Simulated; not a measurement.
# CH3FMoOS: a spread of methods and bases

How do the results and run time of CH3FMoOS respond when the settings are drawn wide?

Program: an electronic-structure code, Gaussian basis. Level of theory: the settings change from run to run. These are calculated values, not measurements.

## 1. The molecule

The geometry comes from an earlier relaxation with PBE0-D4 in a triple-zeta def2 set; it is a stationary point, not always the lowest conformer. Mo takes a core potential in def2 sets; no spin-orbit term is included.

SMILES `[CH3][Mo](=[O])([F])=[S]`, 8 atoms, charge 0, spin multiplicity 1.

Atoms are counted from 1 here; the program's logs count them from 0.

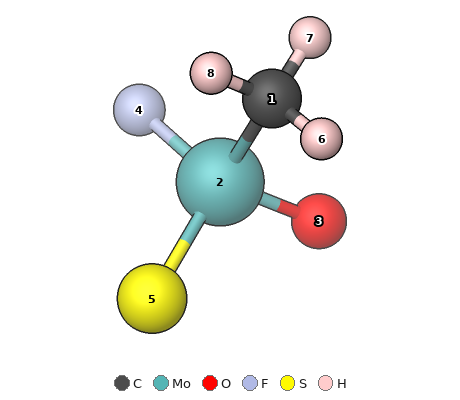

The geometry (carbon dark grey, molybdenum teal, oxygen red, fluorine light blue, sulfur yellow, hydrogen pink); atoms are numbered from 1 in the order of the file.

## 2. LC-wPBE/def2-SVPD

This run has a grid of angular degree 11, finite nuclei, a point charge of 1.00 e beside it.

in.yaml reads:

```yaml
crystal:
  periodic: [false, false, false]
  atoms:
    - {symbol: C, position_ang: [-0.392288, 0.900800, 0.473992]}
    - {symbol: Mo, position_ang: [0.303322, -0.864651, -0.390491]}
    - {symbol: O, position_ang: [-0.950293, -1.362086, -1.364430]}
    - {symbol: F, position_ang: [0.781765, -2.066636, 0.920976]}
    - {symbol: S, position_ang: [1.906562, -0.247848, -1.599791]}
    - {symbol: H, position_ang: [-0.705727, 1.624017, -0.279580]}
    - {symbol: H, position_ang: [-1.252596, 0.626758, 1.094834]}
    - {symbol: H, position_ang: [0.401356, 1.332445, 1.088691]}
basis:
  gaussian: {orbitals: def2-SVPD, final_grid: {core_spheres: 5, valence_spheres: 4, degree: 11}, nuclear_model: gaussian, point_charges: [{charge: 1.00, position_ang: [5.685, 0.923, 0.968]}]}
hamiltonian: {xc: {name: LC-wPBE}}
output: {forces: true}
```

Launch:

```
dft run in.yaml --threads 4 --pin off --events-out ev --progress --plain --max-ram 10444MiB
```

Log:

```text
Functional definition: LC-wPBE
  name "LC-wPBE"
  cite "Vydrov & Scuseria, J. Chem. Phys. 125, 234109 (2006) doi:10.1063/1.2409292"
  cite "Heyd & Scuseria, J. Chem. Phys. 120, 7274 (2004) doi:10.1063/1.1668634"
  cite "Ernzerhof & Perdew, J. Chem. Phys. 109, 3313 (1998) doi:10.1063/1.476928"
  cite "Perdew, Burke & Ernzerhof, Phys. Rev. Lett. 77, 3865 (1996) doi:10.1103/PhysRevLett.77.3865"
  parent pbe
  parameter omega = 0.4/bohr
  exchange = pbe_x_sr(omega) + exact_x_lr(omega)
  correlation = pbe_c
1307 factors; their error is unknown
580 factors; integrals over basis functions are off by at most 2.9e-5 eV
mean field evaluation 1: about -18518.1803 eV, gradient 8.0e1 eV
mean field evaluation 2: about -18450.5732 eV, gradient 2.1e2 eV
mean field evaluation 4: about -18530.1272 eV, gradient 1.3e1 eV
mean field evaluation 8: about -18530.4115 eV, gradient 5.1e-1 eV
mean field evaluation 16: about -18530.3707 eV, gradient 9.9e-4 eV
mean field -18530.37072498 eV, -680.9785638067 hartree, gradient 3.6e-5 eV, S^2 0.000000; 0 other end points of the search recorded, 0 dependent functions left out
the calculation of the forces begins
reference -18530.37072499 eV, -680.9785638070 hartree; 28, 28 occupied and 123, 123 virtual orbitals, 1307 factors
Total energy: -18530.37072499 eV, -680.9785638070 hartree
Atom 0 at    -0.392288     0.900800     0.473992 Å, force     0.221366    -0.314023    -0.196349 eV/Å
Atom 1 at     0.303322    -0.864651    -0.390491 Å, force    -1.243431    -0.457577    -0.747180 eV/Å
Atom 2 at    -0.950293    -1.362086    -1.364430 Å, force     1.065236     0.482379     0.752107 eV/Å
Atom 3 at     0.781765    -2.066636     0.920976 Å, force     0.099226     0.101401     0.028921 eV/Å
Atom 4 at     1.906562    -0.247848    -1.599791 Å, force     0.069105     0.069838     0.147510 eV/Å
Atom 5 at    -0.705727     1.624017    -0.279580 Å, force    -0.101683     0.158559    -0.162550 eV/Å
Atom 6 at    -1.252596     0.626758     1.094834 Å, force    -0.170081    -0.051283     0.115670 eV/Å
Atom 7 at     0.401356     1.332445     1.088691 Å, force     0.124986     0.059645     0.137703 eV/Å
Dipole moment:    -0.482332     0.256663     0.310414 e Å
```

It took 1.4 s on 4 threads of Arm Neoverse V2, shared host; peak memory 0.29 GiB.

Largest force 1.521 eV/Å, dipole 3.02 D.

## 3. BHLYP/def2-mTZVPP

This run has atoms shaken by 0.08 Å, relativity set to scalar.

in.yaml reads:

```yaml
crystal:
  periodic: [false, false, false]
  atoms:
    - {symbol: C, position_ang: [-0.277499, 0.891869, 0.490576]}
    - {symbol: Mo, position_ang: [0.229191, -0.985748, -0.481970]}
    - {symbol: O, position_ang: [-0.810274, -1.503712, -1.250433]}
    - {symbol: F, position_ang: [0.823239, -2.062277, 1.009082]}
    - {symbol: S, position_ang: [1.888561, -0.333002, -1.597762]}
    - {symbol: H, position_ang: [-0.640931, 1.608786, -0.340033]}
    - {symbol: H, position_ang: [-1.132707, 0.603689, 1.144293]}
    - {symbol: H, position_ang: [0.383285, 1.286438, 1.123107]}
basis:
  gaussian: {orbitals: def2-mTZVPP}
hamiltonian: {xc: {name: BHLYP}, pseudopotentials: {relativity: scalar}}
output: {forces: true}
```

The command is unchanged.

Log:

```text
Functional definition: BHLYP
  name "BHLYP"
  cite "Becke, J. Chem. Phys. 98, 1372 (1993) doi:10.1063/1.464304"
  cite "Becke, Phys. Rev. A 38, 3098 (1988) doi:10.1103/PhysRevA.38.3098"
  cite "Lee, Yang & Parr, Phys. Rev. B 37, 785 (1988) doi:10.1103/PhysRevB.37.785"
  parameter a = 0.5
  exchange = (1 - a)*b88_x + a*exact_x
  correlation = lyp_c
1366 factors; integrals over basis functions are off by at most 8.6e-4 eV
mean field evaluation 1: about -18557.0884 eV, gradient 7.3e1 eV
mean field evaluation 2: about -18534.0176 eV, gradient 1.4e2 eV
mean field evaluation 4: about -18565.8244 eV, gradient 1.0e1 eV
mean field evaluation 8: about -18566.1200 eV, gradient 1.2e0 eV
mean field evaluation 16: about -18566.1234 eV, gradient 2.1e-3 eV
mean field -18566.12336643 eV, -682.2924491460 hartree, gradient 6.2e-5 eV, S^2 0.000000; 0 other end points of the search recorded, 0 dependent functions left out
the calculation of the forces begins
reference -18566.12355795 eV, -682.2924561843 hartree; 28, 28 occupied and 114, 114 virtual orbitals, 1366 factors
Total energy: -18566.12355795 eV, -682.2924561843 hartree
Relativity: scalar
Atom 0 at    -0.277499     0.891869     0.490576 Å, force    -4.877144    -1.220122    -3.629745 eV/Å
Atom 1 at     0.229191    -0.985748    -0.481970 Å, force    24.494942    11.120017    21.017810 eV/Å
Atom 2 at    -0.810274    -1.503712    -1.250433 Å, force   -23.620181   -11.181671   -17.983508 eV/Å
Atom 3 at     0.823239    -2.062277     1.009082 Å, force    -0.632417     0.362364    -1.026069 eV/Å
Atom 4 at     1.888561    -0.333002    -1.597762 Å, force     0.589127     0.142192    -1.319894 eV/Å
Atom 5 at    -0.640931     1.608786    -0.340033 Å, force     0.632048    -0.997115     1.833521 eV/Å
Atom 6 at    -1.132707     0.603689     1.144293 Å, force     0.216723     0.292064    -0.707864 eV/Å
Atom 7 at     0.383285     1.286438     1.123107 Å, force     3.196902     1.482271     1.815749 eV/Å
Dipole moment:    -0.501418     0.179689    -0.030904 e Å
```

It took 2.6 s on 4 threads of Arm Neoverse V2, shared host; peak memory 0.36 GiB.

Largest force 34.138 eV/Å, dipole 2.56 D.

## 4. PBE/def2-mTZVPP

Set apart from the defaults: coordinates scaled by 1.12, density fitting with def2-universal-jkfit, D3(BJ) with three-body dispersion.

in.yaml reads:

```yaml
crystal:
  periodic: [false, false, false]
  atoms:
    - {symbol: C, position_ang: [-0.439363, 1.008896, 0.530870]}
    - {symbol: Mo, position_ang: [0.339721, -0.968409, -0.437349]}
    - {symbol: O, position_ang: [-1.064328, -1.525537, -1.528161]}
    - {symbol: F, position_ang: [0.875577, -2.314632, 1.031493]}
    - {symbol: S, position_ang: [2.135349, -0.277590, -1.791766]}
    - {symbol: H, position_ang: [-0.790414, 1.818899, -0.313130]}
    - {symbol: H, position_ang: [-1.402907, 0.701969, 1.226214]}
    - {symbol: H, position_ang: [0.449518, 1.492338, 1.219334]}
basis:
  gaussian: {orbitals: def2-mTZVPP, fitting: {mean_field: def2-universal-jkfit}}
hamiltonian: {xc: {name: PBE}, dispersion: d3bjatm}
output: {forces: true}
```

Same command.

Log:

```text
Functional definition: PBE
  name "PBE"
  cite "Perdew, Burke & Ernzerhof, Phys. Rev. Lett. 77, 3865 (1996) doi:10.1103/PhysRevLett.77.3865"
  parent pbe
  parameter kappa = 0.804
  parameter beta = 0.06672455060314922
  exchange = pbe_x(kappa = kappa, mu = beta*pi^2/3)
  correlation = pbe_c(beta = beta)
666 factors; integrals over basis functions are off by at most 1.6e0 eV
mean field evaluation 1: about -18514.6642 eV, gradient 1.0e2 eV
mean field evaluation 2: about -18126.5633 eV, gradient 3.5e2 eV
mean field evaluation 4: about -18480.4461 eV, gradient 1.7e2 eV
mean field evaluation 8: about -18534.6061 eV, gradient 2.7e1 eV
mean field evaluation 16: about -18535.9116 eV, gradient 7.8e-3 eV
mean field -18535.91159655 eV, -681.1821870810 hartree, gradient 2.9e-5 eV, S^2 0.000000; 0 other end points of the search recorded, 0 dependent functions left out
the calculation of the forces begins
reference -18535.91166111 eV, -681.1821894537 hartree; 28, 28 occupied and 114, 114 virtual orbitals, 666 factors
Total energy: -18536.10937030 eV, -681.1894551322 hartree
Atom 0 at    -0.439363     1.008896     0.530870 Å, force    -0.295862     0.538723     0.292155 eV/Å
Atom 1 at     0.339721    -0.968409    -0.437349 Å, force    -1.172781    -0.827856    -2.202831 eV/Å
Atom 2 at    -1.064328    -1.525537    -1.528161 Å, force     4.243519     1.761587     3.280435 eV/Å
Atom 3 at     0.875577    -2.314632     1.031493 Å, force    -0.823810     2.144052    -2.319998 eV/Å
Atom 4 at     2.135349    -0.277590    -1.791766 Å, force    -3.029659    -1.107313     2.271653 eV/Å
Atom 5 at    -0.790414     1.818899    -0.313130 Å, force     0.849097    -1.959009     1.919623 eV/Å
Atom 6 at    -1.402907     0.701969     1.226214 Å, force     2.240834     0.644463    -1.620613 eV/Å
Atom 7 at     0.449518     1.492338     1.219334 Å, force    -2.011339    -1.194649    -1.620424 eV/Å
Dipole moment:    -0.061269     0.479339     0.237698 e Å
```

Run time: 1.2 s. Hardware: 4 threads of Arm Neoverse V2, shared host.

Largest force 5.646 eV/Å, dipole 2.59 D.

## 5. wB97X-V/STO-3G

This run has atoms shaken by 0.03 Å.

in.yaml reads:

```yaml
crystal:
  periodic: [false, false, false]
  atoms:
    - {symbol: C, position_ang: [-0.342727, 0.876141, 0.447199]}
    - {symbol: Mo, position_ang: [0.332994, -0.883962, -0.386806]}
    - {symbol: O, position_ang: [-0.953198, -1.344385, -1.363885]}
    - {symbol: F, position_ang: [0.754677, -2.065132, 0.928421]}
    - {symbol: S, position_ang: [1.924850, -0.231460, -1.604355]}
    - {symbol: H, position_ang: [-0.760735, 1.632674, -0.313286]}
    - {symbol: H, position_ang: [-1.333972, 0.577678, 1.143355]}
    - {symbol: H, position_ang: [0.367773, 1.344817, 1.101224]}
basis:
  gaussian: {orbitals: STO-3G}
hamiltonian: {xc: {name: wB97X-V}}
```

The command is unchanged.

Log:

```text
Functional definition: wB97X-V
  name "wB97X-V"
  cite "Mardirossian & Head-Gordon, Phys. Chem. Chem. Phys. 16, 9904 (2014) doi:10.1039/C3CP54374A"
  cite "Becke, J. Chem. Phys. 107, 8554 (1997) doi:10.1063/1.475007"
  cite "Vydrov & Van Voorhis, J. Chem. Phys. 133, 244103 (2010) doi:10.1063/1.3521275"
  parameter omega = 0.3/bohr
  parameter cx = 0.167
  parameter cx1 = 0.603
  parameter cx2 = 1.194
  parameter css0 = 0.556
  parameter css1 = -0.257
  parameter cos0 = 1.219
  parameter cos1 = -1.850
  parameter b = 6.0
  parameter c = 0.01
  exchange = spin_sum(e_x_unif_sr(omega)*poly(b97_u_x, 1 - cx, cx1, cx2)) + cx*exact_x_sr(omega) + exact_x_lr(omega)
  correlation = spin_sum(e_c_pw_same_spin*poly(b97_u_same, css0, css1))
      + integral(e_c_pw_opposite_spin*poly(b97_u_opposite, cos0, cos1)) + vv10(b, c)
689 factors; integrals over basis functions are off by at most 3.0e-4 eV
177 factors; integrals over basis functions are off by at most 9.9e-7 eV
mean field evaluation 1: about -123619.1246 eV, gradient 6.7e1 eV
mean field evaluation 2: about -123538.7187 eV, gradient 2.0e2 eV
mean field evaluation 4: about -123631.9978 eV, gradient 8.5e0 eV
mean field evaluation 8: about -123632.1267 eV, gradient 3.6e-1 eV
mean field evaluation 16: about -123632.1278 eV, gradient 1.6e-4 eV
mean field -123632.12775690 eV, -4543.3968942002 hartree, gradient 4.2e-5 eV, S^2 0.000000; 0 other end points of the search recorded, 0 dependent functions left out
reference -123632.12775583 eV, -4543.3968941609 hartree; 42, 42 occupied and 12, 12 virtual orbitals, 689 factors
Total energy: -123632.12775583 eV, -4543.3968941609 hartree
```

It took 2.9 s on 4 threads of Arm Neoverse V2, shared host.

## 6. wB97X/def2-TZVPD

This run has unrestricted orbitals, the search for lower states set to full.

in.yaml reads:

```yaml
crystal:
  periodic: [false, false, false]
  atoms:
    - {symbol: C, position_ang: [-0.392288, 0.900800, 0.473992]}
    - {symbol: Mo, position_ang: [0.303322, -0.864651, -0.390491]}
    - {symbol: O, position_ang: [-0.950293, -1.362086, -1.364430]}
    - {symbol: F, position_ang: [0.781765, -2.066636, 0.920976]}
    - {symbol: S, position_ang: [1.906562, -0.247848, -1.599791]}
    - {symbol: H, position_ang: [-0.705727, 1.624017, -0.279580]}
    - {symbol: H, position_ang: [-1.252596, 0.626758, 1.094834]}
    - {symbol: H, position_ang: [0.401356, 1.332445, 1.088691]}
basis:
  gaussian: {orbitals: def2-TZVPD}
magnetization: {spin_polarized: true, initial_magnetization: 0}
hamiltonian: {xc: {name: wB97X}}
scf: {lower_state_search: full}
output: {forces: true}
```

Same command.

Log:

```text
Functional definition: wB97X
  name "wB97X"
  cite "Chai & Head-Gordon, J. Chem. Phys. 128, 084106 (2008) doi:10.1063/1.2834918"
  cite "Becke, J. Chem. Phys. 107, 8554 (1997) doi:10.1063/1.475007"
  parameter omega = 0.3/bohr
  parameter cx = 0.157706
  parameter cx1 = 0.726479
  parameter cx2 = 1.04760
  parameter cx3 = -5.70635
  parameter cx4 = 13.2794
  parameter css1 = -4.33879
  parameter css2 = 18.2308
  parameter css3 = -31.7430
  parameter css4 = 17.2901
  parameter cos1 = 2.37031
  parameter cos2 = -11.3995
  parameter cos3 = 6.58405
  parameter cos4 = -3.78132
  # The coefficients of nought are those of the uniform gas.
  exchange = spin_sum(e_x_unif_sr(omega)*poly(b97_u_x, 1 - cx, cx1, cx2, cx3, cx4)) + cx*exact_x_sr(omega)
      + exact_x_lr(omega)
  correlation = spin_sum(e_c_pw_same_spin*poly(b97_u_same, 1, css1, css2, css3, css4))
      + integral(e_c_pw_opposite_spin*poly(b97_u_opposite, 1, cos1, cos2, cos3, cos4))
1344 factors; their error is unknown
395 factors; integrals over basis functions are off by at most 3.7e-5 eV
mean field evaluation 1: about -18533.4341 eV, gradient 5.9e1 eV
mean field evaluation 2: about -18463.0667 eV, gradient 1.6e2 eV
mean field evaluation 4: about -18545.4988 eV, gradient 9.9e0 eV
mean field evaluation 8: about -18545.7992 eV, gradient 1.2e-1 eV
mean field evaluation 16: about -18545.8682 eV, gradient 1.8e-3 eV
mean field evaluation 32: about -18476.5250 eV, gradient 1.2e2 eV
mean field evaluation 64: about -18545.8682 eV, gradient 6.4e-4 eV
mean field evaluation 96: about -18545.8682 eV, gradient 3.1e-3 eV
mean field evaluation 128: about -18545.8682 eV, gradient 1.8e-2 eV
mean field evaluation 160: about -18545.8681 eV, gradient 3.3e-2 eV
mean field -18545.86820753 eV, -681.5480857856 hartree, gradient 1.5e-5 eV, S^2 0.000000; 5 other end points of the search recorded, 0 dependent functions left out
the calculation of the forces begins
reference -18545.86815047 eV, -681.5480836889 hartree; 28, 28 occupied and 202, 202 virtual orbitals, 1344 factors
Total energy: -18545.86815047 eV, -681.5480836889 hartree
Atom 0 at    -0.392288     0.900800     0.473992 Å, force    -0.031001     0.044263     0.077212 eV/Å
Atom 1 at     0.303322    -0.864651    -0.390491 Å, force    -0.088456     0.009439    -0.714001 eV/Å
Atom 2 at    -0.950293    -1.362086    -1.364430 Å, force     0.285190     0.101232     0.275347 eV/Å
Atom 3 at     0.781765    -2.066636     0.920976 Å, force     0.021307    -0.099041     0.172190 eV/Å
Atom 4 at     1.906562    -0.247848    -1.599791 Å, force    -0.176636    -0.082357     0.161202 eV/Å
Atom 5 at    -0.705727     1.624017    -0.279580 Å, force     0.008657    -0.019709     0.048576 eV/Å
Atom 6 at    -1.252596     0.626758     1.094834 Å, force     0.036287     0.038934    -0.011526 eV/Å
Atom 7 at     0.401356     1.332445     1.088691 Å, force    -0.055348     0.007239    -0.009001 eV/Å
Dipole moment:    -0.121316     0.333659     0.332547 e Å
```

Wall time 80 s (4 threads of Arm Neoverse V2, shared host); peak memory 1.5 GiB.

Largest force 0.720 eV/Å, dipole 2.34 D, ⟨S²⟩ 0.000.

## 7. HSE06/def2-TZVPP

This run has atoms shaken by 0.03 Å, a point charge of 0.50 e beside it, D3(BJ) with three-body dispersion, relativity set to none.

in.yaml reads:

```yaml
crystal:
  periodic: [false, false, false]
  atoms:
    - {symbol: C, position_ang: [-0.415396, 0.916989, 0.500217]}
    - {symbol: Mo, position_ang: [0.292568, -0.863177, -0.365395]}
    - {symbol: O, position_ang: [-0.953829, -1.341402, -1.369023]}
    - {symbol: F, position_ang: [0.762341, -2.051441, 0.920602]}
    - {symbol: S, position_ang: [1.975847, -0.208915, -1.608639]}
    - {symbol: H, position_ang: [-0.760034, 1.611217, -0.298832]}
    - {symbol: H, position_ang: [-1.253893, 0.566056, 1.079535]}
    - {symbol: H, position_ang: [0.419705, 1.319889, 1.097399]}
basis:
  gaussian: {orbitals: def2-TZVPP, point_charges: [{charge: 0.50, position_ang: [6.187, 0.532, -0.357]}]}
hamiltonian: {xc: {name: HSE06}, dispersion: d3bjatm, pseudopotentials: {relativity: none}}
```

Launched as before.

Log:

```text
Functional definition: HSE06
  name "HSE06"
  cite "Heyd, Scuseria & Ernzerhof, J. Chem. Phys. 118, 8207 (2003) doi:10.1063/1.1564060"
  cite "Krukau, Vydrov, Izmaylov & Scuseria, J. Chem. Phys. 125, 224106 (2006) doi:10.1063/1.2404663"
  cite "Heyd & Scuseria, J. Chem. Phys. 120, 7274 (2004) doi:10.1063/1.1668634"
  cite "Ernzerhof & Perdew, J. Chem. Phys. 109, 3313 (1998) doi:10.1063/1.476928"
  cite "Perdew, Burke & Ernzerhof, Phys. Rev. Lett. 77, 3865 (1996) doi:10.1103/PhysRevLett.77.3865"
  parent pbe
  parameter a = 0.25
  parameter omega = 0.11/bohr
  # The whole range is PBE's own exchange, as in plane waves. The composition of these papers is wPBEh.
  exchange = pbe_x - a*pbe_x_sr(omega) + a*exact_x_sr(omega)
  correlation = pbe_c
1348 factors; their error is unknown
102 factors; integrals over basis functions are off by at most 9.6e-7 eV
mean field evaluation 1: about -18523.0588 eV, gradient 8.8e1 eV
mean field evaluation 2: about -18350.5651 eV, gradient 3.0e2 eV
mean field evaluation 4: about -18534.9630 eV, gradient 3.6e1 eV
mean field evaluation 8: about -18537.2248 eV, gradient 1.3e0 eV
mean field evaluation 16: about -18537.3217 eV, gradient 6.8e-4 eV
mean field -18537.32168532 eV, -681.2340068876 hartree, gradient 2.6e-5 eV, S^2 0.000000; 0 other end points of the search recorded, 0 dependent functions left out
reference -18537.32174206 eV, -681.2340089727 hartree; 28, 28 occupied and 205, 205 virtual orbitals, 1348 factors
Total energy: -18537.49118834 eV, -681.2402360086 hartree
```

Run time: 2.6 s. Hardware: 4 threads of Arm Neoverse V2, shared host; peak memory 0.5 GiB.

## 8. revPBE/ANO-RCC-VTZP

Options: charge +1, multiplicity 2, atoms shaken by 0.08 Å, the search for lower states set to light.

in.yaml reads:

```yaml
crystal:
  periodic: [false, false, false]
  atoms:
    - {symbol: C, position_ang: [-0.463741, 0.895255, 0.492715]}
    - {symbol: Mo, position_ang: [0.268157, -0.852929, -0.291721]}
    - {symbol: O, position_ang: [-0.954238, -1.334894, -1.370777]}
    - {symbol: F, position_ang: [0.775337, -2.089246, 0.832514]}
    - {symbol: S, position_ang: [1.923852, -0.276074, -1.595300]}
    - {symbol: H, position_ang: [-0.767695, 1.486520, -0.281084]}
    - {symbol: H, position_ang: [-1.285895, 0.541201, 1.069180]}
    - {symbol: H, position_ang: [0.398315, 1.358460, 1.042403]}
basis:
  gaussian: {orbitals: ANO-RCC-VTZP}
total_charge: 1
magnetization: {spin_polarized: true, initial_magnetization: 1}
hamiltonian: {xc: {name: revPBE}}
scf: {lower_state_search: light}
output: {forces: true}
```

Launched as before.

Log:

```text
Functional definition: revPBE
  name "revPBE"
  cite "Zhang & Yang, Phys. Rev. Lett. 80, 890 (1998) doi:10.1103/PhysRevLett.80.890"
  cite "Perdew, Burke & Ernzerhof, Phys. Rev. Lett. 77, 3865 (1996) doi:10.1103/PhysRevLett.77.3865"
  parameter kappa = 1.245
  parameter beta = 0.06672455060314922
  exchange = pbe_x(kappa = kappa, mu = beta*pi^2/3)
  correlation = pbe_c(beta = beta)
1744 factors; their error is unknown
mean field evaluation 1: about -126829.4422 eV, gradient 9.8e1 eV
mean field evaluation 2: about -125861.7661 eV, gradient 4.1e2 eV
mean field evaluation 4: about -126827.8057 eV, gradient 9.8e1 eV
mean field evaluation 8: about -126871.7755 eV, gradient 4.9e-1 eV
mean field evaluation 16: about -126871.7342 eV, gradient 2.2e-5 eV
mean field evaluation 32: about -126871.1778 eV, gradient 1.1e0 eV
mean field -126871.73421859 eV, -4662.4502357831 hartree, gradient 2.2e-5 eV, S^2 0.762378; 5 other end points of the search recorded, 0 dependent functions left out
the calculation of the forces begins
reference -126871.73430303 eV, -4662.4502388862 hartree; 42, 41 occupied and 192, 193 virtual orbitals, 1744 factors
Total energy: -126871.73430303 eV, -4662.4502388862 hartree
Relativity: scalar
Atom 0 at    -0.463741     0.895255     0.492715 Å, force     2.604624    -1.256169     1.681629 eV/Å
Atom 1 at     0.268157    -0.852929    -0.291721 Å, force    -2.168660     0.945647    -2.704316 eV/Å
Atom 2 at    -0.954238    -1.334894    -1.370777 Å, force     0.933421     0.326946     0.707685 eV/Å
Atom 3 at     0.775337    -2.089246     0.832514 Å, force     0.726834    -1.964608     2.176229 eV/Å
Atom 4 at     1.923852    -0.276074    -1.595300 Å, force     0.691732     0.276540    -0.689618 eV/Å
Atom 5 at    -0.767695     1.486520    -0.281084 Å, force    -1.035400     1.951658    -2.307470 eV/Å
Atom 6 at    -1.285895     0.541201     1.069180 Å, force    -0.993274    -0.115620     1.085678 eV/Å
Atom 7 at     0.398315     1.358460     1.042403 Å, force    -0.759278    -0.164393     0.050183 eV/Å
Dipole moment:     0.180338     0.542290     0.118338 e Å
```

Run time: 19 s. Hardware: 4 threads of Arm Neoverse V2, shared host; peak memory 0.77 GiB.

Largest force 3.593 eV/Å, ⟨S²⟩ 0.762.

(Part 1 of 2 ends here.)
